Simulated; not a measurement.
# BaTe: valence-band photoemission, part 2 of 3

What would valence photoemission of BaTe look like, and what sets its shape?

DFT, PBEsol, plane-wave PAW, default files, scalar-relativistic (the session's first sound run).

So far. Step 2 (Self-consistent run, DOS and bands): At this level the gap is 1.34 eV on the path.

The database entry behind the starting cell differs from later determinations by our own check (about 2.5 % short), so it need not match the best structure at ambient conditions.

### 3. With spin–orbit coupling

This step: DFT, PBEsol, plane-wave PAW, default files, with spin-orbit coupling.

Spin–orbit coupling splits and shifts levels of heavy atoms, so the bands are solved again with spinors.

File input.yaml:

```yaml
crystal:
  lattice:
    - [0.0, 3.41, 3.41]
    - [3.41, 0.0, 3.41]
    - [3.41, 3.41, 0.0]
  atoms:
    - { symbol: Ba, position: [0.0, 0.0, 0.0] }
    - { symbol: Te, position: [0.5, 0.5, 0.5] }
kpoints:
  mp_grid: { grid: [8, 8, 8] }
  band_path:
    path:
      - [[0.0, 0.0, 0.0], [0.5, 0.0, 0.5], [0.625, 0.25, 0.625]]
      - [[0.375, 0.375, 0.75], [0.0, 0.0, 0.0], [0.5, 0.5, 0.5], [0.5, 0.25, 0.75], [0.5, 0.0, 0.5]]
    npoints: 15
scf:
  occupations: { method: fermi_dirac, width: 0.02 }
  n_extra_bands: 16
hamiltonian:
  xc: pbesol
  pseudopotentials: { kind: paw_fr }
output:
  forces: true
  stress: true
  dos:
    projected: true
    de: 0.05
    e_range: [-30, 12]
    nscf_kmesh: { grid: [12, 12, 12] }
    method: { smearing: { sigma: 0.08, scheme: gaussian } }
  fatbands: true
magnetization:
  noncollinear: true
  spin_orbit: true
```

Command:

```sh
dft run input.yaml --threads 2 --pin off --max-ram 4096MiB --backend cpu --events-out ev --progress --plain --runs-dir out
```

Numbers of over 12 decimals in the logs are rounded to 6 here.

The log of the run:

```text
[...]
non-collinear run that drives no moment, with spin-orbit: no starting moment large enough to seed its density (crystal.atoms[].spin), no starting occupations that ask for one, no magnetisation constraint and no magnetic field, so the semilocal B_xc is pinned to zero
Crystal: 2 atoms, lattice volume = 79.304 Å³
Basis set: ecut = 420 eV, 1471 PW (Γ), exchange–correlation on 72×72×72 points (8 copies of the dense FFT grid, shifted against one another)
Bands: 42, of which v1, the nominal top of the filled ones, is band 26 counted from 1 (25 counted from 0)
Symmetry: 48 space group operations + 48 with time reversal
[...]
k-points: 29 of 512
Projection manifold: j_resolved (fully-relativistic pseudo-atomic orbitals)
[...]
SCF iter   1: F=—  HF=-12775.634921 eV  |F-HF|=—  |Δ(HF+E_count)|=         —  Δρ=3.07e-2  dr2=1.61e0  dr2_m=0.00e0 (ungated)  ethr=3.10e-3  |M|=0.00e0 ∫|m|=0.00e0 μB  |m|>n=0.0e0 m-floor=0.0e0 τ_xc=0.0e0  β_m=0.30  ⟨swp⟩=10.1  Hψ=4113  notcnv=0  defer=128
[...]
SCF iter   7: F=-12775.003457 eV  HF=-12775.003457 eV  |F-HF|=2.45e-9  |Δ(HF+E_count)|=   1.37e-7  Δρ=2.08e-6  dr2=4.06e-9  dr2_m=0.00e0 (ungated)  ethr=3.85e-10  |M|=0.00e0 ∫|m|=0.00e0 μB  |m|>n=0.0e0 m-floor=0.0e0 τ_xc=0.0e0  ⟨swp⟩=19.5  Hψ=4837  notcnv=0
SCF 1 converged in 7 iterations: F = -12775.003457 eV  dr2 = 4.06e-9
[...]
NSCF: frozen V_eff on 92 k-points
[...]
SCF converged after 7 iterations
Magnetization: |M| = 0.0000 μB,  M = (+0.0000, +0.0000, +0.0000) μB
Absolute magnetization: 0.0000 μB (∫|m|)
  site 0: m = (+0.0000, +0.0000, +0.0000) μB, |m| = 0.0000 μB  (R = 1.41 Å)
  site 1: m = (+0.0000, +0.0000, +0.0000) μB, |m| = 0.0000 μB  (R = 1.41 Å)
Free energy (F): -12775.003457 eV
[...]
Internal energy: -12775.003457 eV  (E = F + TS)
E sigma→0 (E₀):  -12775.003457 eV
Fermi energy:    7.906712 eV
[...]
--- Stress (GPa, compression-positive) ---
        1.891757      -0.000000      -0.000000
       -0.000000       1.891757       0.000000
        0.000000       0.000000       1.891757
  P = ⅓ Tr σ = 1.8918 GPa (18.918 kbar)
--- Band table (eV; the first three rows and the last of 29) ---
  k-point 0: bands = [... 22 lower, 7.3819, 7.3819, 7.3819, 7.3819, 9.9818, 9.9818, 9.9818, 9.9818, ... 12 higher]
  k-point 1: bands = [... 22 lower, 6.9000, 6.9000, 7.0913, 7.0913, 10.0143, 10.0143, 10.1983, 10.1983, ... 12 higher]
  k-point 2: bands = [... 22 lower, 6.2470, 6.2470, 6.5772, 6.5772, 10.1682, 10.1682, 10.7605, 10.7605, ... 12 higher]
  k-point 28: bands = [... 22 lower, 6.2006, 6.2006, 6.2535, 6.2535, 10.5196, 10.5196, 10.6446, 10.6446, ... 12 higher]
```

Elapsed: 69 s, on 2 threads of Arm Neoverse V2, shared host; peak memory 0.64 GiB; 2.3 min of CPU time.

Numbers from this step:

- free energy: -12775.0035 eV
- Fermi energy: 7.907 eV
- pressure: 1.892 GPa
- gap on the k-mesh: 1.058 eV
- share of occupied states in no projected shell: 0.019 of the occupied states in the window
- gap on the path: 1.058 eV
- least direct gap on the path: 1.391 eV

Electronic bands along the path, in eV, zero at the valence-band maximum; v1 is the highest filled band, c1 the lowest empty one:

```
    point     v4     v3     v2     v1    c1    c2    c3    c4
        Γ   0.00   0.00   0.00   0.00  2.60  2.60  2.60  2.60
        X  -0.89  -0.89  -0.33  -0.33  1.06  1.06  4.37  4.37
        U  -1.30  -1.30  -0.99  -0.99  2.20  2.20  4.83  4.83
jump to K  -1.30  -1.30  -0.99  -0.99  2.20  2.20  4.83  4.83
        Γ   0.00   0.00   0.00   0.00  2.60  2.60  2.60  2.60
        L  -1.68  -1.68  -1.33  -1.33  3.83  3.83  4.65  4.65
        W  -1.18  -1.18  -1.13  -1.13  3.14  3.14  3.26  3.26
        X  -0.89  -0.89  -0.33  -0.33  1.06  1.06  4.37  4.37
```

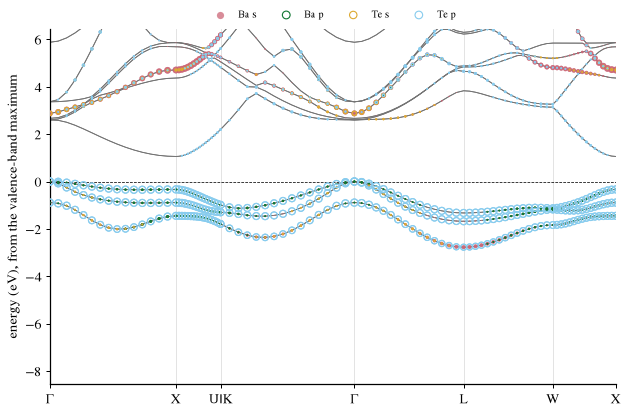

Electronic bands along the path; dots are coloured as in the legend, and their area grows with the weight.

The DOS has structure finer than the step of the table below, so its rows give means over 2.5 eV, whole bins alone (the curve runs from -28.7 to 6.85 eV). Peaks (eV: height): total -26.85: 9.72, -13.65: 11.3, -11.85: 8.13, -11.55: 9.17; Te 5p -2.05: 2.15, -1.15: 4.76; Ba 5p -13.65: 10.8, -11.85: 7.06, -11.55: 8.93; Te 5s -11.85: 0.698, -9.25: 3.19; Ba 6s -2.25: 0.399, 4.15: 0.392, 4.65: 0.577, 6.45: 0.287.

Table of DOS by E, zero at the valence-band maximum; means over each step; values in states/eV/cell:

| E (eV) | total | Te 5p | Ba 5p | Te 5s | Ba 6s | Ba 6p | Ba 5s |
| --- | --- | --- | --- | --- | --- | --- | --- |
| -17.5 | 0 | 0 | 0 | 0 | 0 | 0 | 0 |
| -15.0 | 0.103 | 0.00175 | 0.0985 | 0.00204 | 5.2e-4 | 0 | 0 |
| -12.5 | 2.30 | 0.0469 | 2.14 | 0.0852 | 0.0229 | 0 | 0 |
| -10.0 | 0.800 | 0.00209 | 3.4e-5 | 0.642 | 0.0500 | 0.103 | 0 |
| -7.5 | 3.0e-5 | 0 | 0 | 2.4e-5 | 0 | 5.5e-6 | 0 |
| -5.0 | 0 | 0 | 0 | 0 | 0 | 0 | 0 |
| -2.5 | 1.34 | 1.13 | 0 | 0.00850 | 0.119 | 0.0257 | 0 |
| 0.0 | 1.07 | 0.960 | 0 | 0.00185 | 0.00900 | 0.0249 | 0 |
| 2.5 | 1.11 | 0.0235 | 0 | 0.0122 | 0.0389 | 8.7e-4 | 0 |
| 5.0 | 3.02 | 0.0938 | 0 | 0.0349 | 0.300 | 0.00383 | 0 |

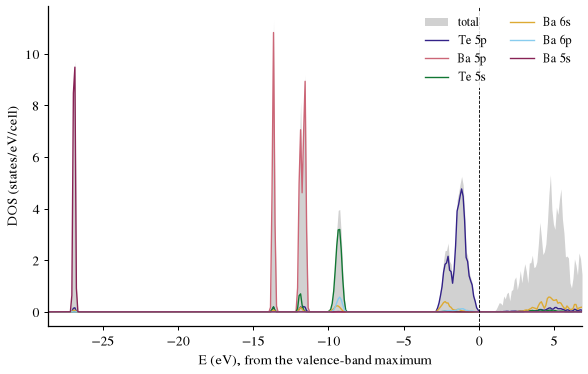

DOS, plotted against E.

Side by side:

```csv
quantity,this run,base run,difference
gap on the path (eV),1.0578,1.3396,-0.282
least direct gap on the path (eV),1.391,1.6854,-0.294
gap on the k-mesh (eV),1.0578,1.3396,-0.282
```

The two runs differ clearly in the gap on the path: 1.06 eV against 1.34 eV.

### 4. A hybrid functional

This step: DFT, HSE06, plane-wave PAW, default files, scalar-relativistic.

Exact exchange corrects much of the semilocal gap error, at a far higher cost.

File input.yaml:

```yaml
crystal:
  lattice:
    - [0.0, 3.41, 3.41]
    - [3.41, 0.0, 3.41]
    - [3.41, 3.41, 0.0]
  atoms:
    - { symbol: Ba, position: [0.0, 0.0, 0.0] }
    - { symbol: Te, position: [0.5, 0.5, 0.5] }
kpoints:
  mp_grid: { grid: [6, 6, 6] }
scf:
  occupations: { method: fermi_dirac, width: 0.02 }
  n_extra_bands: 8
hamiltonian:
  xc: hse06
  pseudopotentials: { kind: paw }
output:
  forces: true
  dos:
    projected: true
    de: 0.05
    e_range: [-30, 12]
    method: { smearing: { sigma: 0.15, scheme: gaussian } }
```

The log of the run:

```text
[...]
Crystal: 2 atoms, lattice volume = 79.304 Å³
Basis set: ecut = 420 eV, 1471 PW (Γ), exchange–correlation on 72×72×72 points (8 copies of the dense FFT grid, shifted against one another)
Bands: 21, of which v1, the nominal top of the filled ones, is band 13 counted from 1 (12 counted from 0)
Symmetry: 48 space group operations
[...]
k-points: 16 of 216
[...]
SCF iter   1: F=—  HF=-12933.042561 eV  |F-HF|=—  |Δ(HF+E_count)|=         —  Δρ=9.62e-4  dr2=1.76e-3  ethr=1.77e-3  ⟨swp⟩=14.1  Hψ=2163  notcnv=0
[...]
SCF iter   2: F=-12933.042572 eV  HF=-12933.042595 eV  |F-HF|=2.31e-5  |Δ(HF+E_count)|=   3.35e-5  Δρ=3.00e-4  dr2=7.35e-5  ethr=2.67e-7  ⟨swp⟩=4.0  Hψ=1769  notcnv=0  defer=6
SCF 1 stopped early in 2 iterations: F = -12933.042572 eV  dr2 = 7.35e-5
[...]
Exchange kernel: α = 0.2500, screened, ω = 0.2079 Å⁻¹, Wigner–Seitz truncation, v(0) = 1046.9207 eV·Å³, q-mesh 6×6×6, nearest image of the exchange supercell L = 28.93 Å, pair-density grid 18×18×18, without the augmentation charges, whose exchange is taken in its separable form by FFT convolution over the k-point mesh (sized by the pseudopotential files, 27×27×27 at the most), smooth part of the exact exchange by density-matrix convolution
Frozen-core exchange: fock
SCF iter   1: F=—  HF=-12942.667493 eV  |F-HF|=—  |Δ(HF+E_count)|=         —  Δρ=2.48e-3  dr2=1.10e-2  ethr=2.83e-6  ⟨swp⟩=13.1  Hψ=1956  notcnv=0
[...]
SCF iter   6: F=-12942.666658 eV  HF=-12942.666659 eV  |F-HF|=9.42e-7  |Δ(HF+E_count)|=   4.64e-5  Δρ=3.59e-5  dr2=1.89e-6  ethr=1.66e-10  ⟨swp⟩=6.7  Hψ=1580  notcnv=0  defer=34
SCF 2 stopped early in 6 iterations: F = -12942.666658 eV  dr2 = 1.89e-6
hybrid outer 1: dexx = +3.614e-3 eV, tail = 4.96e-5 eV
[...]
Frozen-core exchange: fock
SCF iter   1: F=—  HF=-12942.666709 eV  |F-HF|=—  |Δ(HF+E_count)|=         —  Δρ=2.45e-5  dr2=9.47e-7  ethr=9.54e-7  ⟨swp⟩=7.2  Hψ=853  notcnv=0
[...]
SCF iter   2: F=-12942.666709 eV  HF=-12942.666709 eV  |F-HF|=1.17e-8  |Δ(HF+E_count)|=   1.28e-7  Δρ=9.16e-6  dr2=4.10e-8  ethr=3.61e-9  ⟨swp⟩=4.7  Hψ=822  notcnv=0
SCF 3 converged in 2 iterations: F = -12942.666709 eV  dr2 = 4.10e-8
  Residual-converged pass: ⟨swp⟩=3.8  Hψ=879  notcnv=0  max |occ|·‖R‖ = 6.5e-6 eV (tolerance 6.7e-6 eV)  dr2=4.28e-8  dr2_onsite=5.02e-9  max |Δocc| = 0.0e0
hybrid outer 2: dexx = +9.217e-8 eV, tail = 9.51e-8 eV, Δε = 1.81e-3 eV (about 2.26e-4 eV left of the loop's levels)
hybrid SCF converged: 2 outer / 8 inner (+2 warm-up), last move |dexx| = 9.22e-8 eV, tail = 9.51e-8 eV
Stability not checked: this state was not tested for a lower state beside it, because the functional holds exact exchange (a hybrid, or Hartree-Fock), whose exchange loop this test does not read (fock_operator; see scf.lower_state_search)
Free energy (F): -12942.666709 eV
Frozen-core exchange: fock
[...]
Internal energy: -12942.666709 eV  (E = F + TS)
E sigma→0 (E₀):  -12942.666709 eV
Fermi energy:    7.796018 eV
[...]
--- Band table (eV; the first three rows and the last of 16) ---
  k-point 0: bands = [... 9 lower, -3.8197, 6.7443, 6.7443, 6.7443, 10.5225, 10.5225, 10.5225, 10.8797, ... 4 higher]
  k-point 1: bands = [... 9 lower, -3.4910, 5.8712, 6.3160, 6.3160, 10.5640, 10.9043, 10.9043, 12.0009, ... 4 higher]
  k-point 2: bands = [... 9 lower, -2.9215, 4.6593, 5.6867, 5.6867, 10.9875, 11.9081, 11.9081, 13.4570, ... 4 higher]
  k-point 15: bands = [... 9 lower, -3.2818, 5.5061, 5.6000, 5.9458, 10.0200, 12.3447, 12.6738, 13.4501, ... 4 higher]
```

The job ended after 23 s (2 threads; peak memory 2.9 GiB; 44 s of CPU time).

This step gave:

```yaml
free_energy: -12942.6667 eV
fermi_energy: 7.796 eV
gap_on_the_k_mesh: 2.103 eV
share_of_occupied_states_in_no_projected_shell: 0.0159 of the occupied states in the window
```

Maxima picked by a test of local sharpness, so broad peaks and shoulders can be missing; peaks within 0.45 eV of a curve's cut are left out. Valence peaks, by row:

| photon energy (eV) | binding energy (eV) | height (% of the maximum within 13 eV) | main shell | its share (%) |
| --- | --- | --- | --- | --- |
| 21.2 | 0.9983 | 100 | Te 5p | 99.82 |
| 40.8 | 12.9 | 100 | Ba 5p | 98.77 |
| 40.8 | 9.948 | 6.764 | Te 5s | 54.13 |
| 40.8 | 0.9983 | 36.97 | Te 5p | 99.01 |
| 1487 | 12.9 | 100 | Ba 5p | 96.71 |
| 1487 | 9.848 | 22.2 | Te 5s | 85.94 |
| 1487 | 0.9983 | 48.57 | Te 5p | 98.66 |
| 8048 | 12.9 | 100 | Ba 5p | 95.57 |
| 8048 | 9.848 | 32.67 | Te 5s | 90.07 |
| 8048 | 0.9983 | 43.39 | Te 5p | 98.03 |

Spectra as before, but with a recipe of its own (widths, and in some runs the light), which changes peak heights and what is resolved: Gaussian 0.6 eV, Lorentzian 0.2 eV plus 0.05 times the binding energy, unpolarised light, analyser at 54.7°, Fermi edge at 20 K; some photon energies differ too.

The two runs compared:

```
              quantity  this run  base run  difference
gap on the k-mesh (eV)    2.1034    1.3396       0.764
```

The two runs differ clearly in the gap on the k-mesh: 2.10 eV against 1.34 eV.

### 5. With RPBE

This step: DFT, RPBE, plane-wave PAW, default files, scalar-relativistic.

The run is repeated with RPBE on the same cell, to see how much the levels hang on the functional.

input.yaml, the sections that differ from step 4:

```yaml
kpoints:
  mp_grid: { grid: [8, 8, 8] }
  band_path:
    path:
      - [[0.0, 0.0, 0.0], [0.5, 0.0, 0.5], [0.625, 0.25, 0.625]]
      - [[0.375, 0.375, 0.75], [0.0, 0.0, 0.0], [0.5, 0.5, 0.5], [0.5, 0.25, 0.75], [0.5, 0.0, 0.5]]
    npoints: 15
hamiltonian:
  xc: rpbe
  pseudopotentials: { kind: paw }
output:
  forces: true
  stress: true
  dos:
    projected: true
    de: 0.05
    e_range: [-30, 12]
    nscf_kmesh: { grid: [12, 12, 12] }
  fatbands: true
# crystal, scf: as in step 4
```

The log of the run:

```text
[...]
Crystal: 2 atoms, lattice volume = 79.304 Å³
Basis set: ecut = 420 eV, 1471 PW (Γ), exchange–correlation on 72×72×72 points (8 copies of the dense FFT grid, shifted against one another)
Bands: 21, of which v1, the nominal top of the filled ones, is band 13 counted from 1 (12 counted from 0)
Symmetry: 48 space group operations
[...]
k-points: 29 of 512
[...]
SCF iter   1: F=—  HF=-12951.507782 eV  |F-HF|=—  |Δ(HF+E_count)|=         —  Δρ=1.16e-3  dr2=5.16e-4  ethr=1.77e-3  ⟨swp⟩=10.4  Hψ=4270  notcnv=0  defer=5
[...]
SCF iter   6: F=-12951.508049 eV  HF=-12951.508049 eV  |F-HF|=9.15e-9  |Δ(HF+E_count)|=   7.82e-8  Δρ=2.50e-6  dr2=8.48e-9  ethr=3.85e-10  ⟨swp⟩=10.8  Hψ=3915  notcnv=0
SCF 1 converged in 6 iterations: F = -12951.508049 eV  dr2 = 8.48e-9
[...]
SCF converged after 6 iterations
Free energy (F): -12951.508049 eV
[...]
Internal energy: -12951.508049 eV  (E = F + TS)
E sigma→0 (E₀):  -12951.508049 eV
Fermi energy:    8.100169 eV
[...]
--- Stress (GPa, compression-positive) ---
        5.207319      -0.000000      -0.000000
       -0.000000       5.207319      -0.000000
        0.000000      -0.000000       5.207319
  P = ⅓ Tr σ = 5.2073 GPa (52.073 kbar)
--- Band table (eV; the first three rows and the last of 29) ---
  k-point 0: bands = [... 9 lower, -2.2822, 7.3314, 7.3314, 7.3314, 10.3802, 10.3802, 10.3802, 10.8260, ... 4 higher]
  k-point 1: bands = [... 9 lower, -2.1230, 6.8170, 7.0792, 7.0792, 10.4196, 10.5834, 10.5834, 11.4726, ... 4 higher]
  k-point 2: bands = [... 9 lower, -1.7724, 5.9327, 6.6127, 6.6127, 10.5941, 11.1289, 11.1289, 12.6503, ... 4 higher]
  k-point 28: bands = [... 9 lower, -1.7698, 5.9860, 6.4384, 6.4384, 10.9656, 10.9656, 12.5300, 12.8850, ... 4 higher]
```

It took 6.2 s on 2 threads; peak memory 0.37 GiB.

Numbers from this step:

| Item | Value |
| --- | --- |
| free energy | -12951.5080 eV |
| Fermi energy | 8.100 eV |
| pressure | 5.207 GPa |
| gap on the k-mesh | 1.537 eV |
| share of occupied states in no projected shell | 0.0178 of the occupied states in the window |
| gap on the path | 1.537 eV |
| least direct gap on the path | 1.875 eV |

The electronic bands at the labelled points (eV, zero at the valence-band maximum; v1 is the highest filled band, c1 the lowest empty one):

```csv
point,v4,v3,v2,v1,c1,c2,c3,c4
Γ,-9.61,0.00,0.00,0.00,3.05,3.05,3.05,3.50
X,-9.39,-1.05,-0.34,-0.34,1.54,4.67,5.22,6.10
U,-9.12,-1.28,-1.00,-0.79,2.65,5.25,5.45,5.59
jump to K,-9.12,-1.28,-1.00,-0.79,2.65,5.25,5.45,5.59
Γ,-9.61,0.00,0.00,0.00,3.05,3.05,3.05,3.50
L,-8.65,-2.33,-1.21,-1.21,4.35,5.13,5.22,5.22
W,-9.10,-1.34,-0.89,-0.89,3.63,3.63,5.20,5.55
X,-9.39,-1.05,-0.34,-0.34,1.54,4.67,5.22,6.10
```

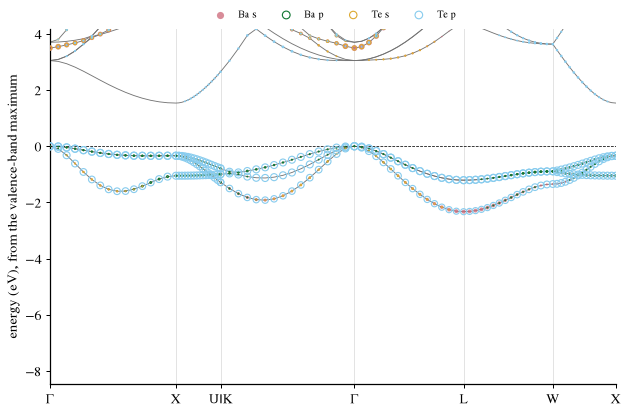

Electronic bands along the path; dots are coloured as in the legend, and their area grows with the weight.

The two runs compared:

```csv
quantity,this run,base run,difference
gap on the path (eV),1.5374,1.3396,0.198
least direct gap on the path (eV),1.8745,1.6854,0.189
gap on the k-mesh (eV),1.5374,1.3396,0.198
```

The two runs differ clearly in the gap on the k-mesh: 1.54 eV against 1.34 eV.

At this level the gap is 1.54 eV on the path.

(Continued in part 3 of 3.)

[Logs are printed without paths, hosts, clocks, repeated set-up lines and the standing remarks that a program may print on its own settings, such as how far it seeks lower states.]

[Hosts, paths, dates, database ids (printed as entryN), source tags and the programs' standing remarks are cut or masked in the printed files.]

[Maps of the electrostatic potential energy from the program leave out the sawtooth potential of an applied field or a dipole correction, so their vacuum need not be flat; work functions include it.]

[Peak lists hold at most the 14 tallest peaks of each spectrum; further lines can be left out.]
